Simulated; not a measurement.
# The CdS/CdSe superlattice along [001]: levels across the interface, part 2 of 3

How do the two sides of the CdS/CdSe superlattice along [001] line up? Spin–orbit coupling is left out of the bands throughout.

DFT, LDA, plane-wave PAW, default files, scalar-relativistic.

So far: Starting point; Relaxation.

**3. Bands by layer**

The main run: states along the in-plane path, weighed by the side they lie on, with the projected DOS and the planar potential.

input.yaml reads:

```yaml
crystal:
  lattice:
    - [4.2876528406, 0.0, 0.0]
    - [0.0, 4.2876528406, 0.0]
    - [0.0, 0.0, 22.3686738504]
  atoms:
    - { symbol: Cd, position: [0.0, 0.0, 0.0011515102] }
    - { symbol: S, position: [0.5, 0.0, 0.060153395] }
    - { symbol: Cd, position: [0.5, 0.5, 0.1189075391] }
    - { symbol: S, position: [0.0, 0.5, 0.1775839723] }
    - { symbol: Cd, position: [0.0, 0.0, 0.236322063] }
    - { symbol: S, position: [0.5, 0.0, 0.2950601538] }
    - { symbol: Cd, position: [0.5, 0.5, 0.353736587] }
    - { symbol: S, position: [0.0, 0.5, 0.4124907311] }
    - { symbol: Cd, position: [0.0, 0.0, 0.4714926158] }
    - { symbol: Se, position: [0.5, 0.0, 0.5376060073] }
    - { symbol: Cd, position: [0.5, 0.5, 0.6038206588] }
    - { symbol: Se, position: [0.0, 0.5, 0.6701040149] }
    - { symbol: Cd, position: [0.0, 0.0, 0.736322063] }
    - { symbol: Se, position: [0.5, 0.0, 0.8025401112] }
    - { symbol: Cd, position: [0.5, 0.5, 0.8688234673] }
    - { symbol: Se, position: [0.0, 0.5, 0.9350381187] }
kpoints:
  mp_grid: { grid: [6, 6, 2] }
scf:
  occupations: { method: fermi_dirac, width: 0.02 }
  n_extra_bands: 21
hamiltonian:
  xc: lda
  pseudopotentials: { kind: paw }
output:
  forces: true
  stress: true
  write_potential: true
  volumetric_format: []
  dos:
    projected: true
    de: 0.05
    e_range: [-30, 12]
    nscf_kmesh: { grid: [10, 10, 2] }
    method: { smearing: { sigma: 0.1, scheme: gaussian } }
  eigenstates:
    kpoints:
      - [0.5, 0.5, 0.0]
      - [0.46428571, 0.46428571, 0.0]
      - [0.42857143, 0.42857143, 0.0]
      - [0.39285714, 0.39285714, 0.0]
      - [0.35714286, 0.35714286, 0.0]
      - [0.32142857, 0.32142857, 0.0]
      # [... 26 more points ...]
      - [0.5, 0.4, 0.0]
      - [0.5, 0.45, 0.0]
    e_range: [-8.0, 6.0]
    unfold:
      supercell_matrix: [[1, 0, 0], [0, 1, 0], [0, 0, 1]]
      layers: { axis: 3, edges: [0.11724, 0.29632, 0.6104, 0.79632] }
```

Run with:

```
dft run input.yaml --threads 3 --pin off --max-ram 8192MiB --backend cpu --events-out ev --progress --plain --runs-dir out
```

Numbers of over 12 decimals in the logs are rounded to 6 here.

Log:

```text
[...]
Crystal: 16 atoms, lattice volume = 411.225 Å³
Basis set: ecut = 420 eV, 8003 PW (Γ)
Bands: 145, of which v1, the nominal top of the filled ones, is band 124 counted from 1 (123 counted from 0)
Symmetry: 8 space group operations
[...]
k-points: 20 of 72
[...]
SCF iter   1: F=—  HF=-89963.425164 eV  |F-HF|=—  |Δ(HF+E_count)|=         —  Δρ=7.87e-3  dr2=2.31e-1  ethr=1.77e-3  ⟨swp⟩=5.9  Hψ=9884  notcnv=0  defer=24
[...]
SCF iter   8: F=-89963.353253 eV  HF=-89963.353253 eV  |F-HF|=1.63e-8  |Δ(HF+E_count)|=   2.48e-8  Δρ=2.61e-6  dr2=3.24e-8  ethr=4.03e-11  ⟨swp⟩=12.3  Hψ=22404  notcnv=0
SCF 1 converged in 8 iterations: F = -89963.353253 eV  dr2 = 3.24e-8
[...]
NSCF: frozen V_eff on 42 k-points
[...]
SCF converged after 8 iterations
Free energy (F): -89963.353253 eV
[...]
Internal energy: -89963.353253 eV  (E = F + TS)
E sigma→0 (E₀):  -89963.353253 eV
Entropy (-TS):   -0.000000 eV (-0.000 meV/atom)
Fermi energy:    7.698474 eV
[...]
--- Forces (eV/Å), atoms counted from 1 ---
  atom   1  Cd     0.00000000     0.00000000    -0.01956691
  atom   2  S     -0.00000000     0.00000000    -0.00830217
  atom   3  Cd     0.00000000     0.00000000     0.00508721
  atom   4  S      0.00000000     0.00000000     0.00479246
  atom   5  Cd    -0.00000000     0.00000000     0.00000000
  atom   6  S      0.00000000     0.00000000    -0.00479246
  atom   7  Cd     0.00000000     0.00000000    -0.00508721
  atom   8  S      0.00000000     0.00000000     0.00830217
  atom   9  Cd    -0.00000000     0.00000000     0.01956691
  atom  10  Se    -0.00000000     0.00000000     0.00913378
  atom  11  Cd    -0.00000000     0.00000000    -0.00708034
  atom  12  Se     0.00000000     0.00000000    -0.00609160
  atom  13  Cd    -0.00000000     0.00000000     0.00000000
  atom  14  Se    -0.00000000     0.00000000     0.00609160
  atom  15  Cd    -0.00000000     0.00000000     0.00708034
  atom  16  Se     0.00000000     0.00000000    -0.00913378
  max |Σ_I F_I| component: 2.08e-17 eV/Å
--- Stress (GPa, compression-positive) ---
       -1.296876       0.000000       0.000000
        0.000000      -1.296876       0.000000
        0.000000       0.000000       0.015612
  P = ⅓ Tr σ = -0.8594 GPa (-8.594 kbar)
--- Band table (eV; the first three rows and the last of 20) ---
  k-point 0: bands = [... 120 lower, 6.9252, 7.3287, 7.3287, 7.4448, 7.9520, 9.3998, 9.4071, 10.2473, ... 17 higher]
  k-point 1: bands = [... 120 lower, 7.0462, 7.0462, 7.3057, 7.3057, 8.5144, 8.6314, 10.1620, 10.1886, ... 17 higher]
  k-point 2: bands = [... 120 lower, 7.0519, 7.1026, 7.1517, 7.2484, 9.0774, 9.5425, 9.5534, 10.5495, ... 17 higher]
  k-point 19: bands = [... 120 lower, 5.4632, 5.4667, 5.4748, 5.4809, 10.6354, 10.6354, 10.8332, 10.8332, ... 17 higher]
```

Elapsed: 4 min, on 3 threads of Intel Xeon at 2.80GHz (Skylake/Cascade Lake), shared host; peak memory 2.2 GiB; 8.8 min of CPU time.

Numbers from this step:

```
free energy                                    : -89963.3533 eV
Fermi energy                                   : 7.698 eV
pressure                                       : -0.8594 GPa
gap on the k-mesh                              : 0.5073 eV
zero of energy                                 : valence-band maximum
share of occupied states in no projected shell : 0.0112 of the occupied states in the window
```

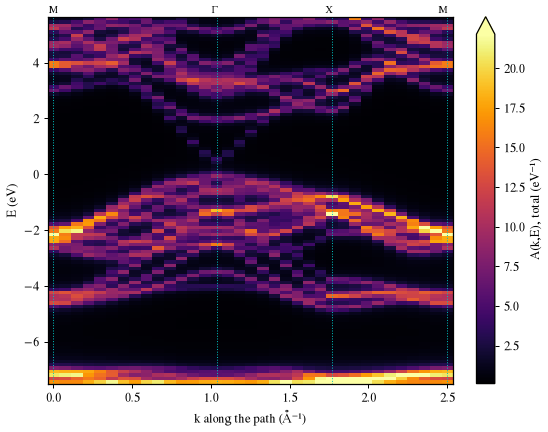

A(k,E), total over k along the path and E. Zero: valence-band maximum.

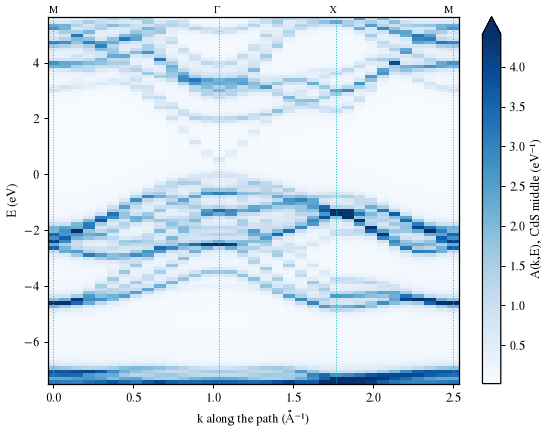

A(k,E), CdS middle over k along the path and E. Zero: valence-band maximum.

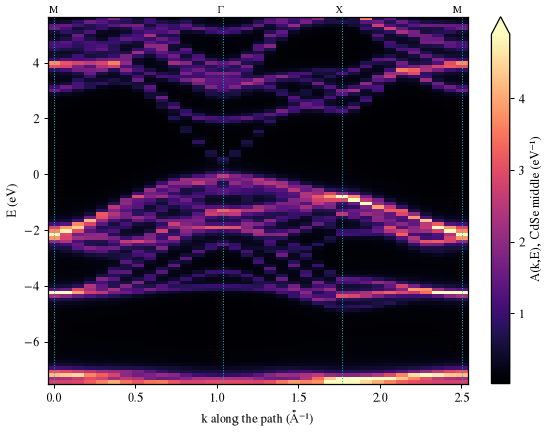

A(k,E), CdSe middle over k along the path and E. Zero: valence-band maximum.

Peaks of A(k,E) at the labelled points: for each region the eleven nearest the zero at most, each over 6 % of that point's highest, less those above the energy where the solved bands run out; weight and spread sum the levels within three half widths or 0.3 eV, so near peaks share levels. Peaks of the spectral function, the first 40 of 94 rows:

| point | weight on | E (eV) | A (1/eV) | weight near the peak | rms spread of levels (eV) |
| --- | --- | --- | --- | --- | --- |
| M | total | -4.63 | 12.8 | 5 | 0.092 |
| M | total | -4.45 | 12.21 | 8 | 0.156 |
| M | total | -4.29 | 13.42 | 5 | 0.086 |
| M | total | -2.65 | 10.44 | 6 | 0.124 |
| M | total | -2.37 | 18.79 | 12 | 0.174 |
| M | total | -2.17 | 24.21 | 14 | 0.173 |
| M | total | -2.01 | 15.99 | 10 | 0.123 |
| M | total | 3.05 | 8.157 | 2 | 0 |
| M | total | 3.93 | 22.36 | 6 | 0.023 |
| M | total | 4.55 | 10.22 | 4 | 0.076 |
| M | total | 4.69 | 10.2 | 4 | 0.076 |
| M | CdS middle | -7.15 | 3.782 | 1.502 | 0.086 |
| M | CdS middle | -7.07 | 3.716 | 1.502 | 0.086 |
| M | CdS middle | -4.63 | 5.399 | 1.52 | 0.049 |
| M | CdS middle | -2.65 | 3.583 | 1.758 | 0.128 |
| M | CdS middle | -2.39 | 4.124 | 2.513 | 0.189 |
| M | CdS middle | -2.17 | 3.475 | 2.271 | 0.188 |
| M | CdS middle | -1.91 | 2.12 | 1.147 | 0.117 |
| M | CdS middle | 3.05 | 1.005 | 0.243 | 0 |
| M | CdS middle | 3.93 | 3.62 | 0.929 | 0.017 |
| M | CdS middle | 4.69 | 3.209 | 0.894 | 0.053 |
| M | CdS middle | 5.27 | 3.529 | 0.942 | 0.025 |
| M | CdSe middle | -7.15 | 4.919 | 1.452 | 0.058 |
| M | CdSe middle | -4.27 | 5.227 | 1.391 | 0.029 |
| M | CdSe middle | -2.19 | 5.554 | 2.767 | 0.145 |
| M | CdSe middle | -2.01 | 3.775 | 2.502 | 0.122 |
| M | CdSe middle | 3.05 | 1.963 | 0.485 | 0 |
| M | CdSe middle | 3.93 | 5.053 | 1.306 | 0.017 |
| M | CdSe middle | 4.55 | 1.259 | 0.488 | 0.076 |
| M | CdSe middle | 4.69 | 1.318 | 0.488 | 0.076 |
| M | CdSe middle | 5.27 | 2.144 | 0.573 | 0.025 |
| Γ | total | -2.51 | 16.54 | 4 | 0.005 |
| Γ | total | -2.15 | 9.759 | 4 | 0.116 |
| Γ | total | -1.91 | 9.67 | 4 | 0.116 |
| Γ | total | -1.29 | 18.78 | 6 | 0.055 |
| Γ | total | -0.65 | 10.81 | 4 | 0.069 |
| Γ | total | -0.53 | 10.84 | 4 | 0.069 |
| Γ | total | -0.11 | 9.999 | 3 | 0.055 |
| Γ | total | 0.51 | 4.404 | 1 | 0 |
| Γ | total | 1.95 | 8.154 | 2 | 0.004 |

The DOS has structure finer than the step of the table below, so its rows give means over 1 eV, whole bins alone (the curve runs from -14.5 to 5.98 eV). Peaks (eV: height): total -12.3: 40.2, -7.9: 127, -7.6: 140, -4.2: 17.7; Cd 4d -7.9: 119, -7.6: 138; S 3p -7.9: 4.22, -4.3: 5.62, -2.5: 6.90, -1.6: 7.83; Se 4p -7.9: 3.42, -4.2: 7.10, -1.0: 7.73, 3.9: 1.35; Se 4s -12.4: 20.2.

* holds the states left over by the projection beside any projected weight of its own. DOS against E, zero at the valence-band maximum; means over each step; 7 of 8 lines; values in states/eV/cell:

| E (eV) | total | Cd 4d | S 3p | Se 4p | Se 4s | S 3s | Cd 5s |
| --- | --- | --- | --- | --- | --- | --- | --- |
| -14 | 0 | 0 | 0 | 0 | 0 | 0 | 0 |
| -13 | 3.10 | 0.118 | 0.00181 | 0.00359 | 1.78 | 0.661 | 0.525 |
| -12 | 12.9 | 1.06 | 0.00761 | 0.00673 | 5.06 | 5.93 | 0.785 |
| -11 | 0 | 0 | 0 | 0 | 0 | 0 | 0 |
| -10 | 0 | 0 | 0 | 0 | 0 | 0 | 0 |
| -9 | 0 | 0 | 0 | 0 | 0 | 0 | 0 |
| -8 | 64.0 | 61.3 | 1.33 | 1.06 | 0.0445 | 0.0414 | 0.217 |
| -7 | 16.0 | 14.8 | 0.104 | 0.0878 | 0.344 | 0.432 | 0.192 |
| -6 | 0 | 0 | 0 | 0 | 0 | 0 | 0 |
| -5 | 1.83 | 0.0484 | 0.940 | 0.265 | 0.00885 | 0.0202 | 0.522 |
| -4 | 10.4 | 0.469 | 3.03 | 3.41 | 0.154 | 0.189 | 3.04 |
| -3 | 6.11 | 0.380 | 2.92 | 1.74 | 0.116 | 0.120 | 0.599 |
| -2 | 14.9 | 0.773 | 6.70 | 6.22 | 0.0667 | 0.0711 | 0.362 |
| -1 | 13.1 | 0.787 | 5.07 | 6.56 | 0.0266 | 0.0273 | 0.132 |
| 0 | 1.67 | 0.117 | 0.476 | 1.03 | 0.00172 | 0.00352 | 0.0112 |
| 1 | 0.159 | 0.00188 | 0.0183 | 0.0247 | 0.0135 | 0.0158 | 0.0824 |
| 2 | 1.30 | 0.00637 | 0.148 | 0.184 | 0.0727 | 0.0881 | 0.675 |
| 3 | 6.82 | 0.0205 | 0.720 | 0.723 | 0.170 | 0.219 | 2.83 |
| 4 | 9.22 | 0.0268 | 0.867 | 1.00 | 0.0844 | 0.104 | 3.09 |
| 5 | 9.93 | 0.0235 | 0.656 | 0.631 | 0.0133 | 0.0190 | 1.48 |

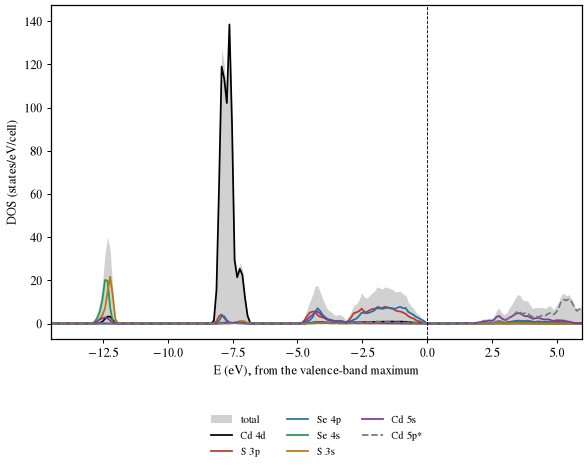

DOS, plotted against E.

This run's widths, added to any smearing of the DOS itself: Gaussian 0.15 eV, Lorentzian 0.2 eV. Intensity against binding energy, zero at the valence-band maximum; values in % of the maximum within 13 eV:

| binding energy (eV) | 21.2 eV | 150 eV | 1486.7 eV | 5950 eV |
| --- | --- | --- | --- | --- |
| -1 | 0.962 | 0.634 | 0.0986 | 0.157 |
| 0 | 7.05 | 3.82 | 0.510 | 0.882 |
| 1 | 57.6 | 35.6 | 3.74 | 6.57 |
| 2 | 58.9 | 43.2 | 3.79 | 6.87 |
| 3 | 17.4 | 16.8 | 1.49 | 3.17 |
| 4 | 31.2 | 23.8 | 3.00 | 8.48 |
| 5 | 3.78 | 3.73 | 0.661 | 1.20 |
| 6 | 1.64 | 1.27 | 1.10 | 1.24 |
| 7 | 14.6 | 12.9 | 16.1 | 17.8 |
| 8 | 72.4 | 44.8 | 67.6 | 67.6 |
| 9 | 1.90 | 1.39 | 1.78 | 1.89 |
| 10 | 0.624 | 0.784 | 0.585 | 0.771 |
| 11 | 0.328 | 1.42 | 0.427 | 0.960 |
| 12 | - | 34.4 | 4.70 | 16.6 |
| 13 | - | 6.57 | 1.08 | 4.64 |
| 14 | - | 0.835 | 0.184 | 0.564 |

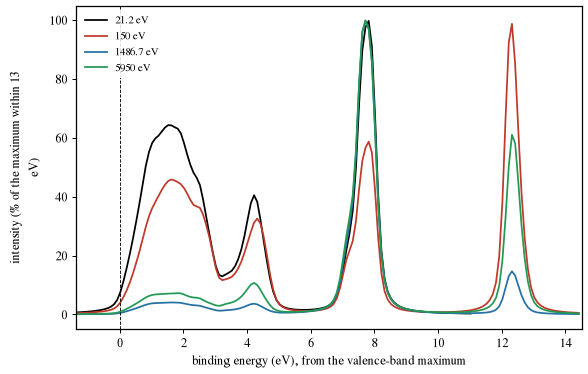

Intensity against binding energy.

Maxima picked by a test of local sharpness, so broad peaks and shoulders can be missing; peaks within 0.45 eV of a curve's cut are left out. Valence peaks, by row:

| photon energy (eV) | binding energy (eV) | height (% of the maximum within 13 eV) | main shell | its share (%) |
| --- | --- | --- | --- | --- |
| 21.2 | 7.796 | 100 | Cd 4d | 82.96 |
| 21.2 | 4.246 | 40.57 | Se 4p | 67.62 |
| 21.2 | 1.546 | 64.4 | Se 4p | 63.96 |
| 150 | 12.3 | 100 | S 3s | 61.57 |
| 150 | 7.846 | 58.81 | Cd 4d | 74.94 |
| 150 | 4.296 | 32.59 | S 3p | 65.83 |
| 150 | 1.646 | 45.86 | S 3p | 79.21 |
| 1487 | 12.35 | 14.68 | Se 4s | 46.99 |
| 1487 | 7.696 | 100 | Cd 4d | 99.2 |
| 5950 | 12.35 | 62.12 | Se 4s | 64.81 |
| 5950 | 7.696 | 100 | Cd 4d | 97.7 |
| 5950 | 4.196 | 10.74 | Cd 5s | 51.03 |

The planar mean, electrostatic potential oscillates, so the rows of the table below give means over windows of 2 Å about each position, cut where the curve ends. Its first 14 maxima inside the range that stand out by 2 % of the span (Å: eV): 0.4: -1.17, 2.2: -1.18, 3.1: -1.18, 4.8: -1.20, 5.7: -1.20, 7.5: -1.18, 8.4: -1.17, 10.1: -1.18, 12.1: -0.0944, 13.0: -0.804, 15.1: -0.112, 17.0: -0.811, 17.9: -0.108, 20.0: -0.802. Its first 14 minima: 1.3: -1.93, 2.7: -1.54, 4.0: -1.92, 5.2: -1.52, 6.6: -1.92, 7.9: -1.54, 9.2: -1.93, 10.6: -1.50, 12.8: -0.852, 13.6: -1.48, 16.4: -1.48, 17.1: -0.858, 19.4: -1.49, 20.1: -0.858.

From the valence-band maximum. Planar mean, electrostatic potential against z; means over each step:

| z (Å) | planar mean, electrostatic potential (eV) |
| --- | --- |
| 0 | -1.46 |
| 2 | -1.61 |
| 4 | -1.64 |
| 6 | -1.63 |
| 8 | -1.49 |
| 10 | -1.53 |
| 12 | -0.515 |
| 14 | -0.851 |
| 16 | -0.864 |
| 18 | -0.522 |
| 20 | -0.820 |
| 22 | -0.681 |

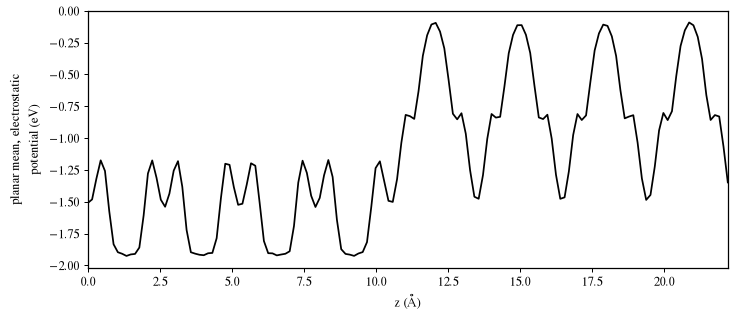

Planar mean, electrostatic potential against z.

The intensity has structure finer than the step of the table below, so its rows give means over 1 eV, whole bins alone (the curve runs from -14.5 to 1.38 eV). Peaks (eV: height): S K-beta -7.9: 17.0, -1.7: 99.9; S K-beta, E along x -7.9: 18.2, -1.8: 99.8; S K-beta, E along y -7.9: 18.2, -1.8: 99.8; S K-beta, E along z -1.6: 101; S L2,3 -12.2: 99.2.

Shapes are the site's partial DOS without matrix elements, which overweights lines from ligand s bands. The intensity by emission energy less the core level's binding energy, zero at the valence-band maximum; means over each step; 7 of 10 lines; values in % of the unpolarised maximum:

| emission energy less the core level's binding energy (eV) | S K-beta | S K-beta, E along x | S K-beta, E along y | S K-beta, E along z | S L2,3 | Se K-beta valence | Se K-beta valence, E along x |
| --- | --- | --- | --- | --- | --- | --- | --- |
| -14 | 0.320 | 0.325 | 0.325 | 0.310 | 0.484 | 1.86 | 1.87 |
| -13 | 0.445 | 0.451 | 0.451 | 0.434 | 27.4 | 2.33 | 2.33 |
| -12 | 0.591 | 0.601 | 0.601 | 0.569 | 66.9 | 2.96 | 2.97 |
| -11 | 0.739 | 0.764 | 0.764 | 0.690 | 2.62 | 3.94 | 3.96 |
| -10 | 1.23 | 1.29 | 1.29 | 1.11 | 0.199 | 5.78 | 5.81 |
| -9 | 4.13 | 4.48 | 4.48 | 3.43 | 0.123 | 9.59 | 9.65 |
| -8 | 14.6 | 15.6 | 15.6 | 12.6 | 1.62 | 14.7 | 14.8 |
| -7 | 7.63 | 7.91 | 7.91 | 7.06 | 5.09 | 16.6 | 16.7 |
| -6 | 5.72 | 6.07 | 6.07 | 5.00 | 0.367 | 21.1 | 21.2 |
| -5 | 23.9 | 26.3 | 26.3 | 19.0 | 0.620 | 36.0 | 36.3 |
| -4 | 43.9 | 46.0 | 46.0 | 39.8 | 2.44 | 55.6 | 56.0 |
| -3 | 58.0 | 57.6 | 57.6 | 58.9 | 1.81 | 74.1 | 74.2 |
| -2 | 95.1 | 94.9 | 94.9 | 95.5 | 1.07 | 95.3 | 95.1 |
| -1 | 74.4 | 69.7 | 69.7 | 83.7 | 0.438 | 90.8 | 90.4 |
| 0 | 22.7 | 19.6 | 19.6 | 29.0 | 0.0765 | 56.9 | 56.5 |

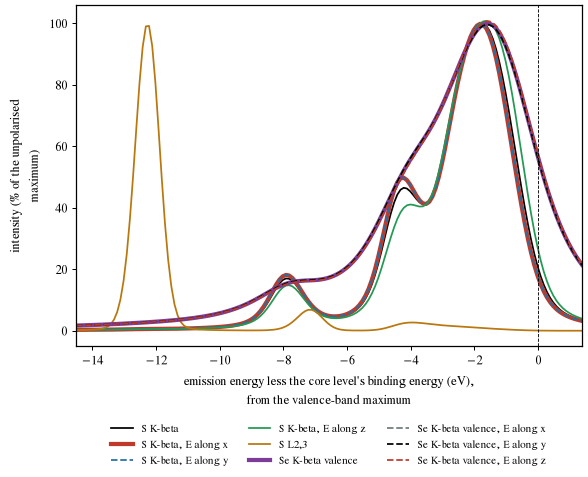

Intensity, plotted against emission energy less the core level's binding energy.

Sums over each group's atoms; left-over states aren't shared out by site. Site centres, by row:

| group | element | shell | occupied states | centre of occupied part (eV) | centre up to the window's top (eV) |
| --- | --- | --- | --- | --- | --- |
| CdS middle | S | 3s | 1.872 | -11.44 | -10.61 |
| CdS middle | S | 3p | 5.148 | -2.69 | -1.969 |
| CdS middle | Cd | 5s | 0.7845 | -6.092 | -0.4745 |
| CdS middle | Cd | 4d | 9.974 | -7.579 | -7.565 |
| CdSe middle | Se | 4s | 1.9 | -11.7 | -11.04 |
| CdSe middle | Se | 4p | 5.092 | -2.384 | -1.651 |
| CdSe middle | Cd | 5s | 0.8115 | -5.548 | -0.3955 |
| CdSe middle | Cd | 4d | 9.978 | -7.575 | -7.563 |
| other atoms | Cd | 5s | 4.788 | -5.814 | -0.4366 |
| other atoms | Cd | 4d | 59.85 | -7.577 | -7.564 |
| other atoms | S | 3s | 5.62 | -11.44 | -10.62 |
| other atoms | S | 3p | 15.43 | -2.689 | -1.966 |
| other atoms | Se | 4s | 5.698 | -11.7 | -11.03 |
| other atoms | Se | 4p | 15.29 | -2.381 | -1.652 |

Window up to 6.0 eV. Shell moments, by row:

| element | shell | occupied states an atom | centre of occupied part (eV) | rms width of occupied part (eV) | centre up to the window's top (eV) | rms width up to the window's top (eV) |
| --- | --- | --- | --- | --- | --- | --- |
| Cd | 5s | 0.798 | -5.814 | 3.573 | -0.4362 | 5.307 |
| Cd | 5p* | 0.2134 | -2.394 | 1.812 | 4.11 | 2.271 |
| Cd | 4d | 9.976 | -7.577 | 1.179 | -7.564 | 1.24 |
| S | 3s | 1.873 | -11.44 | 2.387 | -10.61 | 4.087 |
| S | 3p | 5.146 | -2.689 | 1.839 | -1.966 | 2.716 |
| Se | 4s | 1.9 | -11.7 | 2.262 | -11.03 | 3.777 |
| Se | 4p | 5.095 | -2.382 | 1.79 | -1.652 | 2.642 |

Shapes are the site's partial DOS without matrix elements, which overweights lines from ligand s bands. Emission peaks, by row:

| line | energy (eV) | height (%) |
| --- | --- | --- |
| S K-beta | -7.896 | 17.06 |
| S K-beta | -4.196 | 46.54 |
| S K-beta | -1.746 | 100 |
| S K-beta, E along x | -7.896 | 18.19 |
| S K-beta, E along x | -4.246 | 49.85 |
| S K-beta, E along x | -1.796 | 99.88 |
| S K-beta, E along y | -7.896 | 18.19 |
| S K-beta, E along y | -4.246 | 49.85 |
| S K-beta, E along y | -1.796 | 99.88 |
| S K-beta, E along z | -7.846 | 14.86 |
| S K-beta, E along z | -3.996 | 41.08 |
| S K-beta, E along z | -1.646 | 100.8 |
| S L2,3 | -12.25 | 100 |
| S L2,3 | -7.146 | 6.867 |
| Se K-beta valence | -1.596 | 100 |
| Se K-beta valence, E along x | -1.596 | 99.64 |
| Se K-beta valence, E along y | -1.596 | 99.64 |
| Se K-beta valence, E along z | -1.596 | 100.7 |
| Se L3-N1 | -12.4 | 100 |
| Se L3-N1 | -7.296 | 6.966 |

The spectra weight each projected shell by its atomic cross section (Dirac–Hartree–Slater) and angular factor, for linear light with the analyser at 10° from the polarisation. Broadening, on top of any smearing of the DOS itself: a Gaussian of 0.15 eV and a Lorentzian of 0.2 eV plus 0 times the binding energy (full widths), Fermi edge at 77 K. Curves are cut 10 eV under the photon energy, above any shell that the free atom's threshold puts out of reach, or at the lower edge of the window: 11.1 eV at 21.2 eV, 14.5 eV at 150 eV, 14.5 eV at 1486.7 eV and 14.5 eV at 5950 eV. A star in tables and legends marks shells that hold the states left over by the projection (1.1 % of the filled ones), a stand-in for orbitals that the files don't project on. Dipole terms alone, which is rough above 3 keV; no background, satellites or final-state effects.

Share of each shell in the spectrum's area (%), by photon energy:

| shell | 21.2 eV | 150 eV | 1486.7 eV | 5950 eV |
| --- | --- | --- | --- | --- |
| Cd 5s | 0.0 | 2.7 | 1.2 | 5.8 |
| Cd 4d | 27.8 | 16.3 | 82.2 | 56.8 |
| S 3s | 0.0 | 17.2 | 3.8 | 8.9 |
| S 3p | 25.1 | 43.4 | 1.9 | 0.9 |
| Se 4s | 0.0 | 10.5 | 4.3 | 17.5 |
| Se 4p | 46.8 | 10.0 | 6.4 | 9.7 |

Cross sections used, in Mb an electron:

| shell | 21.2 eV | 150 eV | 1486.7 eV | 5950 eV |
| --- | --- | --- | --- | --- |
| Cd 5s | 0.0084 | 0.012 | 3.6e-4 | 2.6e-5 |
| Cd 4d | 0.96 | 0.037 | 0.0026 | 3.2e-5 |
| S 3s | - | 0.067 | 9.8e-4 | 3.4e-5 |
| S 3p | 1.1 | 0.071 | 2.5e-4 | 2.5e-6 |
| Se 4s | - | 0.040 | 0.0011 | 6.6e-5 |
| Se 4p | 2.0 | 0.021 | 6.9e-4 | 1.9e-5 |

[end of part 2 of 3]

[Logs are printed without paths, hosts, clocks, repeated set-up lines and the standing remarks that a program may print on its own settings, such as how far it seeks lower states.]

[Hosts, paths, dates, database ids (printed as entryN), source tags and the programs' standing remarks are cut or masked in the printed files.]

[Maps of the electrostatic potential energy from the program leave out the sawtooth potential of an applied field or a dipole correction, so their vacuum need not be flat; work functions include it.]
